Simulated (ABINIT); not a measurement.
## Positron calculation, with input and output: Tc (part 1 of 2)

Tc (2 atoms in the cell), computed with Kohn-Sham DFT of a periodic cell, PBE, JTH PAW PBE v2.0, no spin polarisation (ABINIT 10.8.3).

The structure derives from an entry of the Crystallography Open Database.

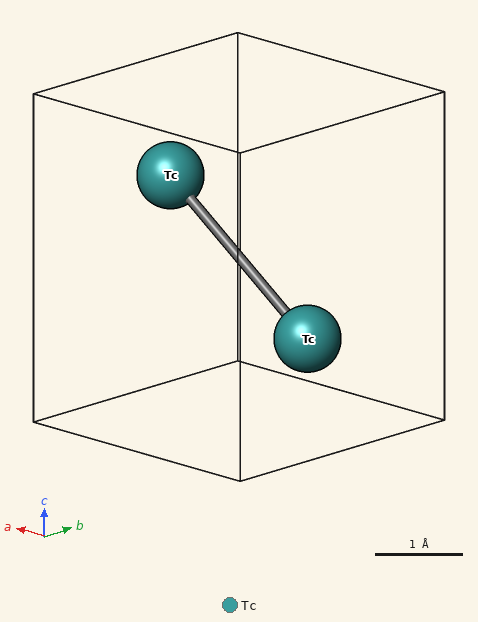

The structure as given in the input (ball-and-stick view of the cell of the calculation, seen at an oblique angle). An atom can appear more than once, as a periodic image. Near neighbours in the periodic cell (some may lie outside the picture): Tc has 12 Tc at 2.71 to 2.74 Å.

### Results in brief

```csv
quantity,value
outcome,converged
space group (tolerance 0.01 Å),P6₃/mmc (194)
electrons treated,30
free energy,−4437.0046 eV
positron lifetime (one of the program's estimates),98.3 ps
Fermi energy,17.189 eV
gap on the k-point mesh,none (metallic)
pressure,2.30 GPa
largest force (length of the vector),under 0.001 eV/Å
hardware,"1 thread of Intel Xeon (Sapphire Rapids), 16 GiB of memory available, shared host"
```

### Remarks

Points of doubt noted for this run: PAW basis incomplete for positron.

### The input
```
# Datasets
ndtset 2

# Pseudopotentials
pp_dirpath "./"
pseudos "Tc.GGA_PBE-JTH.xml"

# Structure
acell 3*1.0
rprim
     5.1778495815     0.0000000000     0.0000000000
    -2.5889247907     4.4841492746     0.0000000000
     0.0000000000     0.0000000000     8.3110154961
ntypat 1
znucl 43
natom 2
typat 1 1
xred
            2/3            1/3            3/4
            1/3            2/3            1/4

# Plane-wave basis
ecut 13.0
pawecutdg 26.0

# Exchange and correlation
ixc 11

# SCF cycle
nstep 80

# Output
iomode 3
prteig 0
prtebands 0
prtwf 0

# Dataset 1: electrons
kptopt1 1
ngkpt1 8 8 4
nshiftk1 1
shiftk1 0.0 0.0 0.0
nband1 19
occopt1 3
tsmear1 0.136 eV
tolvrs1 1.0e-10
prtden1 1

# Dataset 2: positron in the electrons' density
positron2 1
ixcpositron2 1
getden2 1
kptopt2 0
nkpt2 1
kpt2 0.0 0.0 0.0
nband2 1
occopt2 2
occ2 1.0
posocc2 1.0
toldfe2 1.0e-7
nline2 10
nnsclo2 2
optforces2 0
optstress2 0
prtden2 0
```

Command:
```bash
abinit run.abi > log 2>&1
```

### Output
```
.Version 10.8.3 of ABINIT
 DATASET    1 : space group P6_3/m m c (#194); Bravais hP (primitive hexag.)
================================================================================
 Values of the parameters that define the memory need for DATASET  1.
     intxc =       0    ionmov =       0      iscf =      17    lmnmax =      18
     lnmax =       6     mgfft =      30  mpssoang =       3    mqgrid =    3001
     natom =       2  nloc_mem =       2    nspden =       1   nspinor =       1
    nsppol =       1      nsym =      24    n1xccc =       1    ntypat =       1
    occopt =       3   xclevel =       2
       mpw =         438          nfft =        9720          nkpt =          30
 PAW method is used; the additional fine FFT grid is defined by:
   mgfftf=        40    nfftf =     23040
================================================================================
================================================================================

 DATASET    2 : space group P6_3/m m c (#194); Bravais hP (primitive hexag.)
================================================================================
 Values of the parameters that define the memory need for DATASET  2.
     intxc =       0    ionmov =       0      iscf =      17    lmnmax =      18
     lnmax =       6     mgfft =      30  mpssoang =       3    mqgrid =    3001
     natom =       2  nloc_mem =       2    nspden =       1   nspinor =       1
    nsppol =       1      nsym =      24    n1xccc =       1    ntypat =       1
    occopt =       2   xclevel =       2
       mpw =         208          nfft =        9720          nkpt =           1
 PAW method is used; the additional fine FFT grid is defined by:
   mgfftf=        40    nfftf =     23040
================================================================================
================================================================================

--------------------------------------------------------------------------------
------------- Echo of variables that govern the present computation ------------
--------------------------------------------------------------------------------
 -outvars: echo values of preprocessed input variables --------
            acell      1.0000000000E+00  1.0000000000E+00  1.0000000000E+00 Bohr
              amu      9.89062000E+01
             ecut      1.30000000E+01 Hartree
           getden1          0
           getden2          1
              ixc          11
           jdtset        1    2
           kptopt1          1
           kptopt2          0
         kptrlatt        8    0    0      0    8    0      0    0    4
          kptrlen1     3.32440620E+01
          kptrlen2     3.00000000E+01
            natom           2
            nband1         19
            nband2          1
           ndtset           2
            ngfft          18      18      30
          ngfftdg          24      24      40
             nkpt1         30
             nkpt2          1
            nline1          4
            nline2         10
           nnsclo1          0
           nnsclo2          2
            nstep          80
             nsym          24
           ntypat           1
           occopt1          3
           occopt2          2
        optforces1          2
        optforces2          0
        optstress1          1
        optstress2          0
        pawecutdg      2.60000000E+01 Hartree
         positron1          0
         positron2          1
           prtden1          1
           prtden2          0
        prtebands           0
           prteig           0
            prtwf           0
            rprim      5.1778495815E+00  0.0000000000E+00  0.0000000000E+00
                      -2.5889247907E+00  4.4841492746E+00  0.0000000000E+00
                       0.0000000000E+00  0.0000000000E+00  8.3110154961E+00
           shiftk1     0.00000000E+00  0.00000000E+00  0.00000000E+00
           shiftk2     5.00000000E-01  5.00000000E-01  5.00000000E-01
          spgroup         194
           toldfe1     0.00000000E+00 Hartree
           toldfe2     1.00000000E-07 Hartree
           tolvrs1     1.00000000E-10
           tolvrs2     0.00000000E+00
           tsmear1     4.99790782E-03 Hartree
           tsmear2     1.00000000E-02 Hartree
            typat      1  1
           useylm           1
           xangst      1.3699999991E+00  7.9096986827E-01  3.2984999978E+00
                       1.7639039010E-11  1.5819397365E+00  1.0994999993E+00
            xcart      2.5889247908E+00  1.4947164249E+00  6.2332616221E+00
                       3.3332952853E-11  2.9894328497E+00  2.0777538740E+00
             xred      6.6666666667E-01  3.3333333333E-01  7.5000000000E-01
                       3.3333333333E-01  6.6666666667E-01  2.5000000000E-01
            znucl       43.00000

================================================================================

 chkinp: Checking input parameters for consistency, jdtset=   1.

 chkinp: Checking input parameters for consistency, jdtset=   2.

================================================================================
== DATASET  1 ==================================================================

--- !DatasetInfo
iteration_state: {dtset: 1, }
dimensions: {natom: 2, nkpt: 30, mband: 19, nsppol: 1, nspinor: 1, nspden: 1, mpw: 438, }
cutoff_energies: {ecut:  13.0, pawecutdg:  26.0, }
electrons: {nelect:   3.00000000E+01, charge:   0.00000000E+00, occopt:   3.00000000E+00, tsmear:   4.99790782E-03, }
meta: {optdriver: 0, ionmov: 0, optcell: 0, iscf: 17, paral_kgb: 0, }
...

 Exchange-correlation functional for the present dataset will be:
  GGA: Perdew-Burke-Ernzerhof functional - ixc=11
  J.P.Perdew, K.Burke, M.Ernzerhof, PRL 77, 3865 (1996)

 Real(R)+Recip(G) space primitive vectors, cartesian coordinates (Bohr,Bohr^-1):
 R(1)=  5.1778496  0.0000000  0.0000000  G(1)=  0.1931304  0.1115039  0.0000000
 R(2)= -2.5889248  4.4841493  0.0000000  G(2)=  0.0000000  0.2230077  0.0000000
 R(3)=  0.0000000  0.0000000  8.3110155  G(3)=  0.0000000  0.0000000  0.1203222
 Unit cell volume ucvol=  1.9296724E+02 bohr^3
 Angles (23,13,12)=  9.00000000E+01  9.00000000E+01  1.20000000E+02 degrees

 Coarse grid specifications (used for wave-functions):

 getcut: wavevector=  0.0000  0.0000  0.0000  ngfft=  18  18  30
         ecut(hartree)=     13.000   => boxcut(ratio)=   2.14624

 Fine grid specifications (used for densities):

 getcut: wavevector=  0.0000  0.0000  0.0000  ngfft=  24  24  40
         ecut(hartree)=     26.000   => boxcut(ratio)=   2.01934

--- Pseudopotential description ------------------------------------------------
- pspini: atom type   1  psp file is ./Tc.GGA_PBE-JTH.xml
 Pseudopotential format is: paw10
 basis_size (lnmax)=  6 (lmn_size= 18), orbitals=   0   0   1   1   2   2
 Spheres core radius: rc_sph= 2.20875973
 Shapefunction is SIN type: shapef(r)=[sin(pi*r/rshp)/(pi*r/rshp)]**2
 Radius for shape functions =  2.00096507
 Compensation charge density is not taken into account in XC energy/potential

   1.08710428E+03                                ecore*ucvol(ha*bohr**3)
--------------------------------------------------------------------------------

================================================================================

--- !BeginCycle
iteration_state: {dtset: 1, }
solver: {iscf: 17, nstep: 80, nline: 4, wfoptalg: 10, }
tolerances: {tolvrs: 1.00E-10, }
...

     iter   Etot(hartree)      deltaE(h)  residm     nres2
 ETOT  1  -162.61448669574    -1.626E+02 8.901E-01 7.074E+00
 ETOT  2  -163.05693945514    -4.425E-01 1.541E-02 1.594E+00
 ETOT  3  -163.05694274369    -3.289E-06 4.455E-02 4.113E-01
 ETOT  4  -163.05690226491     4.048E-05 1.222E-03 4.472E-03
 ETOT  5  -163.05691114367    -8.879E-06 6.085E-04 1.927E-04
 ETOT  6  -163.05691209567    -9.520E-07 1.779E-03 3.891E-06
 ETOT  7  -163.05691209047     5.207E-09 4.916E-04 4.539E-07
 ETOT  8  -163.05691208976     7.043E-10 1.049E-03 1.531E-09
 ETOT  9  -163.05691208983    -6.585E-11 1.927E-04 7.188E-10
 ETOT 10  -163.05691208984    -1.580E-11 3.338E-04 3.477E-11

 At SCF step   10       nres2   =  3.48E-11 < tolvrs=  1.00E-10 =>converged.

 Cartesian components of stress tensor (hartree/bohr^3)
  sigma(1 1)= -9.73028571E-05  sigma(3 2)=  0.00000000E+00
  sigma(2 2)= -9.73028577E-05  sigma(3 1)=  0.00000000E+00
  sigma(3 3)= -4.03961541E-05  sigma(2 1)= -3.24451378E-13

--- !ResultsGS
iteration_state: {dtset: 1, }
comment   : Summary of ground state results
lattice_vectors:
- [  5.1778496,   0.0000000,   0.0000000, ]
- [ -2.5889248,   4.4841493,   0.0000000, ]
- [  0.0000000,   0.0000000,   8.3110155, ]
lattice_lengths: [   5.17785,    5.17785,    8.31102, ]
lattice_angles: [ 90.000,  90.000, 120.000, ] # degrees, (23, 13, 12)
lattice_volume:   1.9296724E+02
convergence: {deltae: -1.580E-11, res2:  3.477E-11, residm:  3.338E-04, diffor: null, }
etotal    :  -1.63056912E+02
entropy   :   0.00000000E+00
fermie    :   6.31673962E-01
cartesian_stress_tensor: # hartree/bohr^3
- [ -9.73028571E-05,  -3.24451378E-13,   0.00000000E+00, ]
- [ -3.24451378E-13,  -9.73028577E-05,   0.00000000E+00, ]
- [  0.00000000E+00,   0.00000000E+00,  -4.03961541E-05, ]
pressure_GPa:   2.3047E+00
xred      :
- [  6.6667E-01,   3.3333E-01,   7.5000E-01, Tc]
- [  3.3333E-01,   6.6667E-01,   2.5000E-01, Tc]
cartesian_forces: # hartree/bohr
- [ -0.00000000E+00,  -1.20096146E-28,  -0.00000000E+00, ]
- [ -0.00000000E+00,   1.20096146E-28,  -0.00000000E+00, ]
force_length_stats: {min:   1.20096146E-28, max:   1.20096146E-28, mean:   1.20096146E-28, }
...

 Integrated electronic density in atomic spheres:
 ------------------------------------------------
 Atom  Sphere_radius  Integrated_density
    1        2.20876         12.50722062
    2        2.20876         12.50722062

================================================================================

 ----iterations are completed or convergence reached----

 Mean square residual over all n,k,spin=   59.630E-08; max=  33.379E-05
 reduced coordinates (array xred) for    2 atoms
       0.666666666667      0.333333333333      0.750000000000
       0.333333333333      0.666666666667      0.250000000000
 rms dE/dt=  4.3971E-28; max dE/dt=  0.0000E+00; dE/dt below (all hartree)
    1       0.000000000000      0.000000000000      0.000000000000
    2       0.000000000000     -0.000000000000      0.000000000000
```
